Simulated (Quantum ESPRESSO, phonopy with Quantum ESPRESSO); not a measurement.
# Phonon transport in AlP (F-43m) with pw.x and phono3py, part 5 of 5

How well does the lattice of AlP conduct heat, and how do the transport settings change the answer?

Quantum ESPRESSO 7.5; DFT PBE, scalar-relativistic, plane waves, GBRV ultrasoft pseudopotentials.

So far. Step 4 (Ground state at this cell): On a basis chosen for the relaxed cell the pressure is -0.022 GPa, small enough for phonons. Step 5 (Born charges and dielectric tensor): The Born charges sum to zero within 0.044 e; the rest is removed before use. Acoustic frequencies in this log differ from zero by the error of the sum rule, which ph.x does not impose.

The database entry behind the starting cell differs from later determinations by our own check (0.1 to 0.3 % short, probably kX units), so it need not match the best structure at ambient conditions.

### 6. Forces on a displaced cell

System of this step: AlP. The cell holds 54 atoms: 27 Al and 27 P. Cell: a = 11.680 Å, b = 11.680 Å, c = 11.680 Å, α = 60.0°, β = 60.0°, γ = 60.0°. It derives from AlP, repeated 3×3×3.

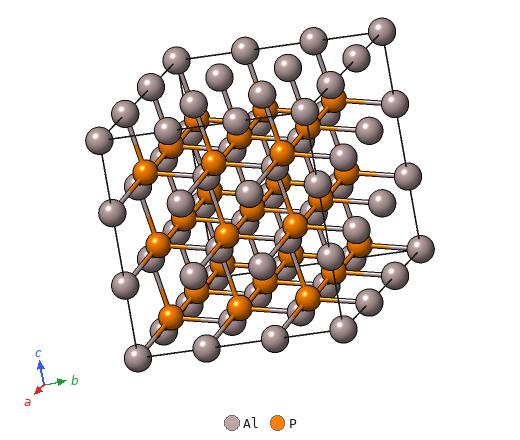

The cell of this step (aluminium light grey, phosphorus orange). Bonds to atoms that aren't drawn are left out. Some periodic images of atoms are drawn too.

disp-00001.in reads:

```
&control
   calculation = 'scf'
   prefix = 'x'
   outdir = './tmp'
   pseudo_dir = './pseudo'
   tprnfor = .true.
   disk_io = 'none'
/
&system
   ibrav = 0
   nat = 54
   ntyp = 2
   ecutwfc = 40.0
   ecutrho = 240.0
   occupations = 'fixed'
   nbnd = 110
/
&electrons
   conv_thr = 1.0d-11
   mixing_beta = 0.7
   electron_maxstep = 100
/
ATOMIC_SPECIES
 Al     26.9815  Al.upf
 P      30.9738  P.upf
CELL_PARAMETERS angstrom
     0.000000000    8.259000000    8.259000000
     8.259000000    0.000000000    8.259000000
     8.259000000    8.259000000    0.000000000
ATOMIC_POSITIONS crystal
 Al     0.001712330   0.000000000   0.000000000
 Al     0.333333333   0.000000000   0.000000000
 Al     0.666666667   0.000000000   0.000000000
 Al     0.000000000   0.333333333   0.000000000
 Al     0.333333333   0.333333333   0.000000000
 Al     0.666666667   0.333333333   0.000000000
 Al     0.000000000   0.666666667   0.000000000
 Al     0.333333333   0.666666667   0.000000000
 Al     0.666666667   0.666666667   0.000000000
 Al     0.000000000   0.000000000   0.333333333
 Al     0.333333333   0.000000000   0.333333333
 Al     0.666666667   0.000000000   0.333333333
 Al     0.000000000   0.333333333   0.333333333
 Al     0.333333333   0.333333333   0.333333333
 Al     0.666666667   0.333333333   0.333333333
 Al     0.000000000   0.666666667   0.333333333
 Al     0.333333333   0.666666667   0.333333333
 Al     0.666666667   0.666666667   0.333333333
 Al     0.000000000   0.000000000   0.666666667
 Al     0.333333333   0.000000000   0.666666667
 Al     0.666666667   0.000000000   0.666666667
 Al     0.000000000   0.333333333   0.666666667
 Al     0.333333333   0.333333333   0.666666667
 Al     0.666666667   0.333333333   0.666666667
 Al     0.000000000   0.666666667   0.666666667
 Al     0.333333333   0.666666667   0.666666667
 Al     0.666666667   0.666666667   0.666666667
 P      0.083333333   0.083333333   0.083333333
 P      0.416666667   0.083333333   0.083333333
 P      0.750000000   0.083333333   0.083333333
 P      0.083333333   0.416666667   0.083333333
 P      0.416666667   0.416666667   0.083333333
 P      0.750000000   0.416666667   0.083333333
 P      0.083333333   0.750000000   0.083333333
 P      0.416666667   0.750000000   0.083333333
 P      0.750000000   0.750000000   0.083333333
 P      0.083333333   0.083333333   0.416666667
 P      0.416666667   0.083333333   0.416666667
 P      0.750000000   0.083333333   0.416666667
 P      0.083333333   0.416666667   0.416666667
 P      0.416666667   0.416666667   0.416666667
 P      0.750000000   0.416666667   0.416666667
 P      0.083333333   0.750000000   0.416666667
 P      0.416666667   0.750000000   0.416666667
 P      0.750000000   0.750000000   0.416666667
 P      0.083333333   0.083333333   0.750000000
 P      0.416666667   0.083333333   0.750000000
 P      0.750000000   0.083333333   0.750000000
 P      0.083333333   0.416666667   0.750000000
 P      0.416666667   0.416666667   0.750000000
 P      0.750000000   0.416666667   0.750000000
 P      0.083333333   0.750000000   0.750000000
 P      0.416666667   0.750000000   0.750000000
 P      0.750000000   0.750000000   0.750000000
K_POINTS automatic
 2 2 2 0 0 0
```

Started as:

```sh
$ OMP_NUM_THREADS=1 mpirun -n 4 pw.x -nk 4 -in disp-00001.in > disp-00001.out
```

The log of the run:

```text
[banner, memory and clock lines left out]
Program PWSCF v.7.5

     Message from routine setup:
     using ibrav=0 with symmetry is DISCOURAGED, use correct ibrav instead

     G-vector sticks info

     bravais-lattice index     =            0
     lattice parameter (alat)  =      22.0720  a.u.
     unit-cell volume          =    7603.4203 (a.u.)^3
     number of atoms/cell      =           54
     number of atomic types    =            2
     number of electrons       =       216.00
     number of Kohn-Sham states=          110
     kinetic-energy cutoff     =      40.0000  Ry
     charge density cutoff     =     240.0000  Ry
     scf convergence threshold =      1.0E-11
     mixing beta               =       0.7000
     number of iterations used =            8  plain     mixing
     Exchange-correlation=  SLA  PW   PBX  PBC
                           (   1   4   3   4   0   0   0)

     celldm(1)=  22.071982  celldm(2)=   0.000000  celldm(3)=   0.000000
     celldm(4)=   0.000000  celldm(5)=   0.000000  celldm(6)=   0.000000

     crystal axes: (cart. coord. in units of alat)
               a(1) = (   0.000000   0.707107   0.707107 )
               a(2) = (   0.707107   0.000000   0.707107 )
               a(3) = (   0.707107   0.707107   0.000000 )

     reciprocal axes: (cart. coord. in units 2 pi/alat)
               b(1) = ( -0.707107  0.707107  0.707107 )
               b(2) = (  0.707107 -0.707107  0.707107 )
               b(3) = (  0.707107  0.707107 -0.707107 )

     PseudoPot. # 1 for Al read from file:
     ./pseudo/Al.upf
     Pseudo is Ultrasoft + core correction, Zval =  3.0
     Using radial grid of  893 points,  3 beta functions with:
                l(1) =   0
                l(2) =   1
                l(3) =   2
     Q(r) pseudized with  8 coefficients,  rinner =    0.900   0.900   0.900
                                                       0.900   0.900

     PseudoPot. # 2 for P  read from file:
     ./pseudo/P.upf
     Pseudo is Ultrasoft + core correction, Zval =  5.0
     Using radial grid of  903 points,  6 beta functions with:
                l(1) =   0
                l(2) =   0
                l(3) =   1
                l(4) =   1
                l(5) =   2
                l(6) =   2
     Q(r) pseudized with  8 coefficients,  rinner =    1.300   1.300   1.300
                                                       1.300   1.300

     atomic species   valence    mass     pseudopotential
     Al                3.00    26.98150     Al( 1.00)
     P                 5.00    30.97380     P ( 1.00)

      2 Sym. Ops. (no inversion) found

   Cartesian axes

     site n.     atom                  positions (alat units)
         1        Al     tau(   1) = (   0.0000000   0.0012108   0.0012108  )
         2        Al     tau(   2) = (   0.0000000   0.2357023   0.2357023  )
         3        Al     tau(   3) = (   0.0000000   0.4714045   0.4714045  )
         4        Al     tau(   4) = (   0.2357023   0.0000000   0.2357023  )
         5        Al     tau(   5) = (   0.2357023   0.2357023   0.4714045  )
         6        Al     tau(   6) = (   0.2357023   0.4714045   0.7071068  )
         7        Al     tau(   7) = (   0.4714045   0.0000000   0.4714045  )
         8        Al     tau(   8) = (   0.4714045   0.2357023   0.7071068  )
         9        Al     tau(   9) = (   0.4714045   0.4714045   0.9428090  )
        10        Al     tau(  10) = (   0.2357023   0.2357023   0.0000000  )
[...]
23        Al     tau(  23) = (   0.7071068   0.7071068   0.4714045  )
        24        Al     tau(  24) = (   0.7071068   0.9428090   0.7071068  )
        25        Al     tau(  25) = (   0.9428090   0.4714045   0.4714045  )
        26        Al     tau(  26) = (   0.9428090   0.7071068   0.7071068  )
        27        Al     tau(  27) = (   0.9428090   0.9428090   0.9428090  )
        28        P      tau(  28) = (   0.1178511   0.1178511   0.1178511  )
        29        P      tau(  29) = (   0.1178511   0.3535534   0.3535534  )
        30        P      tau(  30) = (   0.1178511   0.5892557   0.5892557  )
        31        P      tau(  31) = (   0.3535534   0.1178511   0.3535534  )
        32        P      tau(  32) = (   0.3535534   0.3535534   0.5892557  )
        33        P      tau(  33) = (   0.3535534   0.5892557   0.8249579  )
        34        P      tau(  34) = (   0.5892557   0.1178511   0.5892557  )
        35        P      tau(  35) = (   0.5892557   0.3535534   0.8249579  )
        36        P      tau(  36) = (   0.5892557   0.5892557   1.0606602  )
        37        P      tau(  37) = (   0.3535534   0.3535534   0.1178511  )
[...]
50        P      tau(  50) = (   0.8249579   0.8249579   0.5892557  )
        51        P      tau(  51) = (   0.8249579   1.0606602   0.8249579  )
        52        P      tau(  52) = (   1.0606602   0.5892557   0.5892557  )
        53        P      tau(  53) = (   1.0606602   0.8249579   0.8249579  )
        54        P      tau(  54) = (   1.0606602   1.0606602   1.0606602  )

     number of k points=     6
                       cart. coord. in units 2pi/alat
        k(    1) = (   0.0000000   0.0000000   0.0000000), wk =   0.2500000
[...]
estimated scf accuracy    <       0.00199256 Ry

     iteration #  6     ecut=    40.00 Ry     beta= 0.70
     Davidson diagonalization with overlap
     ethr =  9.22E-07,  avg # of iterations =  2.5

     total energy              =    -602.56507332 Ry
     estimated scf accuracy    <       0.00005152 Ry

     iteration #  7     ecut=    40.00 Ry     beta= 0.70
     Davidson diagonalization with overlap
     ethr =  2.39E-08,  avg # of iterations =  7.5

     total energy              =    -602.56526084 Ry
     estimated scf accuracy    <       0.00001366 Ry

     iteration #  8     ecut=    40.00 Ry     beta= 0.70
     Davidson diagonalization with overlap
     ethr =  6.32E-09,  avg # of iterations =  8.8

     total energy              =    -602.56526157 Ry
     estimated scf accuracy    <       0.00000220 Ry

     iteration #  9     ecut=    40.00 Ry     beta= 0.70
     Davidson diagonalization with overlap
     ethr =  1.02E-09,  avg # of iterations =  3.2

     total energy              =    -602.56526228 Ry
     estimated scf accuracy    <       0.00000024 Ry

     iteration # 10     ecut=    40.00 Ry     beta= 0.70
     Davidson diagonalization with overlap
     ethr =  1.11E-10,  avg # of iterations =  5.0

     total energy              =    -602.56526232 Ry
     estimated scf accuracy    <       0.00000007 Ry

     iteration # 11     ecut=    40.00 Ry     beta= 0.70
     Davidson diagonalization with overlap
     ethr =  3.04E-11,  avg # of iterations =  4.7

     total energy              =    -602.56526235 Ry
     estimated scf accuracy    <       0.00000003 Ry

     iteration # 12     ecut=    40.00 Ry     beta= 0.70
     Davidson diagonalization with overlap
     ethr =  1.18E-11,  avg # of iterations =  4.3

     total energy              =    -602.56526235 Ry
     estimated scf accuracy    <          4.4E-09 Ry

     iteration # 13     ecut=    40.00 Ry     beta= 0.70
     Davidson diagonalization with overlap
     ethr =  2.03E-12,  avg # of iterations =  5.8

     total energy              =    -602.56526235 Ry
     estimated scf accuracy    <          5.0E-10 Ry

     iteration # 14     ecut=    40.00 Ry     beta= 0.70
     Davidson diagonalization with overlap
     ethr =  2.29E-13,  avg # of iterations =  4.5

     total energy              =    -602.56526235 Ry
     estimated scf accuracy    <          4.7E-11 Ry

     iteration # 15     ecut=    40.00 Ry     beta= 0.70
     Davidson diagonalization with overlap
     ethr =  1.00E-13,  avg # of iterations =  2.3

     End of self-consistent calculation

          k = 0.0000 0.0000 0.0000 ( 32647 PWs)   bands (ev):

    -6.6060  -5.5548  -5.5471  -5.5458  -5.5458  -5.5458  -5.5458  -5.5445
    -5.5374  -5.1725  -5.1667  -5.1665  -5.1665  -5.1662  -5.1605  -4.5149
    -4.5033  -4.5024  -4.5020  -4.5015  -4.5012  -4.5012  -4.5010  -4.5005
    -4.5001  -4.4992  -4.4873  -0.0756  -0.0725  -0.0714  -0.0693  -0.0690
    -0.0684  -0.0684  -0.0679  -0.0676  -0.0656  -0.0644  -0.0616   0.4947
     0.4970   0.5001   0.5001   0.5001   0.5001   0.5031   0.5054   0.7876
     0.7898   0.7903   0.7904   0.7909   0.7931   1.3313   1.3334   1.3363
     1.3374   1.3378   1.3382   1.3382   1.3387   1.3390   1.3402   1.3433
     1.3451   3.0742   3.0781   3.0781   3.0799   3.0806   3.0807   3.0807
     3.0807   3.0814   3.0831   3.0832   3.0867   3.3273   3.3308   3.3310
[...]
4.1836   4.7786   4.7806   4.7827   7.0108   7.7124

          k =-0.3536-0.3536 0.3536 ( 32514 PWs)   bands (ev):

[...]
4.5371   4.5402   4.5403   4.5438   7.0803   7.0841

          k =-0.7071 0.0000 0.0000 ( 32516 PWs)   bands (ev):

[...]
4.4706   4.4721   4.4722   4.4736   6.4083   7.2458

          k = 0.3536-0.3536-0.3536 ( 32514 PWs)   bands (ev):

[...]
4.5347   4.5384   4.5424   4.5425   7.0783   7.0817

          k =-0.3536-0.3536-0.3536 ( 32514 PWs)   bands (ev):

[...]
4.5381   4.5381   4.5422   4.5461   7.0782   7.0828

          k =-0.0000-0.7071 0.0000 ( 32516 PWs)   bands (ev):

[...]
2.1713   2.1715   2.1727   2.1738   2.7096   2.7112   2.8052   2.8064
     2.8083   2.8089   2.8096   2.8103   2.8122   2.8133   3.0741   3.0750
     3.1853   3.1871   3.1900   3.1910   3.2161   3.2178   3.2197   3.2201
     3.2204   3.2208   3.2230   3.2258   3.5897   3.5943   3.5972   3.5973
     3.5979   3.5980   3.6009   3.6056   4.0450   4.0471   4.0503   4.0526
     4.4681   4.4711   4.4731   4.4763   6.4083   7.2458

     highest occupied, lowest unoccupied level (ev):     4.7827    6.4083

!    total energy              =    -602.56526235 Ry
     estimated scf accuracy    <          5.2E-12 Ry

     The total energy is the sum of the following terms:
     one-electron contribution =      89.32268012 Ry
     hartree contribution      =      51.07812830 Ry
     xc contribution           =    -276.02280174 Ry
     ewald contribution        =    -466.94326904 Ry

     convergence has been achieved in  15 iterations

     Forces acting on atoms (cartesian axes, Ry/au):

     atom    1 type  1   force =    -0.00021585   -0.00578543   -0.00578543
     atom    2 type  1   force =    -0.00017796    0.00039849    0.00039849
     atom    3 type  1   force =     0.00018168    0.00039308    0.00039308
     atom    4 type  1   force =     0.00030182   -0.00048191    0.00027521
     atom    5 type  1   force =     0.00000012    0.00010522    0.00010501
     atom    6 type  1   force =    -0.00030185    0.00027199   -0.00048223
     atom    7 type  1   force =     0.00012147   -0.00030101    0.00009470
     atom    8 type  1   force =    -0.00012286    0.00009312   -0.00030357
     atom    9 type  1   force =    -0.00000009    0.00010450    0.00010553
     atom   10 type  1   force =     0.00030182    0.00027521   -0.00048191
[...]
atom   50 type  2   force =    -0.00000006   -0.00002481   -0.00002501
     atom   51 type  2   force =     0.00002566   -0.00003417    0.00006338
     atom   52 type  2   force =    -0.00003284    0.00000813    0.00000813
     atom   53 type  2   force =     0.00003326    0.00000860    0.00000860
     atom   54 type  2   force =     0.00000020   -0.00001065   -0.00001065

     Total force =     0.009978     Total SCF correction =     0.000005
     Message from routine punch:
     Nothing written, as per user request (disk_io='none')
```

Run time: 6.4 min. Hardware: 4 MPI ranks of Intel Xeon 6975P-C (Granite Rapids), shared host.

This step gave:

| Item | Value |
| --- | --- |
| gap on the k-mesh | 1.626 eV |

At this level the gap is 1.63 eV on the k-mesh of the self-consistent run, which can miss the band edges.

### 7. Harmonic phonons by phonopy

This step: DFT PBE, scalar-relativistic, plane waves, GBRV ultrasoft pseudopotentials (phonopy with Quantum ESPRESSO 4.10.0 / 7.5).

Elapsed: 6.9 min, on 8 threads.

This step gave:

```
point group                              : -43m
highest frequency                        : 481.8 cm⁻¹
Debye temperature from the second moment : 598 K
lowest frequency on the path             : 0 cm⁻¹
zero-point energy                        : 0.1103 eV/cell
Γ frequencies                            : 0, 0, 0, 427.0, 427.0, 427.0 cm⁻¹ (negative: imaginary)
```

Phonopy, LO-TO term from ph.x's tensors. The phonon branches at the labelled points (cm⁻¹):

```
    point  branch 1  branch 2  branch 3  branch 4  branch 5  branch 6
        Γ         0         0         0       427       427       482
        X       148       148       353       391       391       398
        U       145       192       323       364       395       418
jump to K       145       192       323       364       395       418
        Γ         0         0         0       427       427       482
        L       112       112       335       387       409       409
        W       175       178       320       359       406       407
        X       148       148       353       391       391       398
```

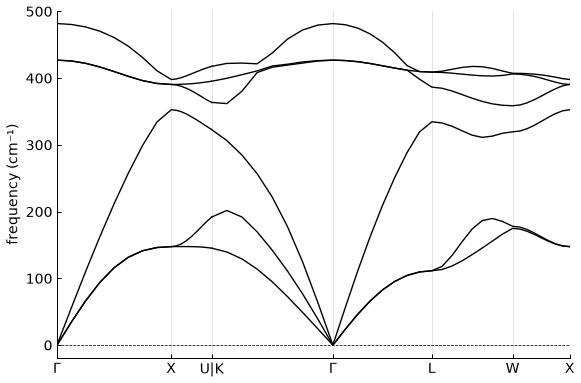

Phonon branches along the path.

The modes has structure finer than the step of the table below, so its rows give means over 25 cm⁻¹, whole bins alone (the curve runs from -10 to 505 cm⁻¹). Peaks (cm⁻¹: height): Al 148.7: 0.0160, 414.4: 0.0465; P 145.5: 0.0145, 314.0: 0.0149, 414.4: 0.0448.

Phonopy on the run's constants, 17x17x17 mesh, Gaussian sigma 3.7 cm⁻¹. The modes by wavenumber; means over each step; values in 1/cm⁻¹/cell:

```
wavenumber (cm⁻¹)       Al        P
               25   1.5e-4   1.7e-4
               50   6.8e-4   7.8e-4
               75  0.00177  0.00202
              100  0.00489  0.00538
              125   0.0111   0.0114
              150   0.0131   0.0120
              175  0.00804  0.00694
              200  0.00332  0.00295
              225  0.00109  0.00150
              250  0.00156  0.00224
              275  0.00236  0.00374
              300  0.00386  0.00856
              325  0.00202  0.00763
              350  0.00200  0.00111
              375   0.0108  0.00462
              400   0.0259   0.0245
              425   0.0225   0.0209
              450  0.00345  0.00245
              475  0.00146  0.00116
```

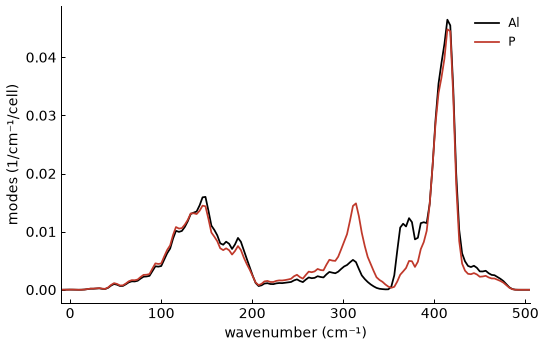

Modes, plotted against wavenumber.

Harmonic. Thermo, by row:

```csv
T (K),F_vib (meV/atom),S (J/mol-atom/K),C_V (J/mol-atom/K)
0,55.16,0,0
50,55.02,1.119,2.94
100,53.51,4.897,8.565
150,49.83,9.347,13.51
200,43.83,13.74,16.99
250,35.64,17.8,19.25
300,25.46,21.45,20.72
350,13.48,24.72,21.71
400,-0.11,27.67,22.4
450,-15.15,30.34,22.89
500,-31.51,32.77,23.26
550,-49.07,35,23.54
600,-67.75,37.06,23.75
650,-87.45,38.96,23.92
700,-108.1,40.74,24.06
750,-129.7,42.41,24.17
800,-152,43.97,24.26
850,-175.2,45.44,24.34
900,-199.1,46.83,24.4
950,-223.7,48.16,24.45
1000,-249,49.41,24.5
```

No LO-TO term. Modes at Γ, with each element's share of the kinetic energy:

```csv
mode,frequency (cm⁻¹),symmetry,Al %,P %
1,0.0,T2,47,53
2,0.0,T2,47,53
3,0.0,T2,47,53
4,427.0,T2,53,47
5,427.0,T2,53,47
6,427.0,T2,53,47
```

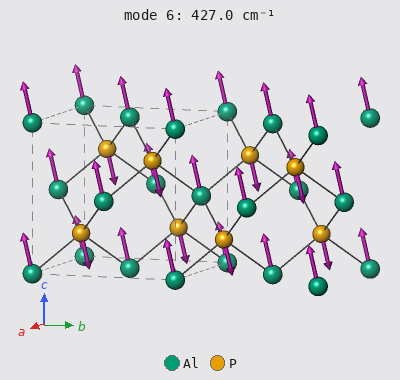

Displacement patterns of mode 6 at Γ; arrows are exaggerated. Bonds to atoms that aren't drawn are left out. 1×2×1 conventional cells are drawn. Some periodic images of atoms are drawn too.

No mode is imaginary beyond numerical noise along the path.

The time given is that of the 2 pw.x runs on displaced cells behind this step.

### 8. Outcome

```yaml
kappa_at_300_k: not obtained
```

The third-order batch did not finish on sound settings.

[Logs are printed without paths, hosts, clocks, repeated set-up lines and the standing remarks that a program may print on its own settings, such as how far it seeks lower states.]

[Hosts, paths, dates, database ids (printed as entryN), source tags and the programs' standing remarks are cut or masked in the printed files.]

[A step with changed settings may run another functional than the one named; its input shows which.]

[Of the runs on displaced cells, only some may be shown.]
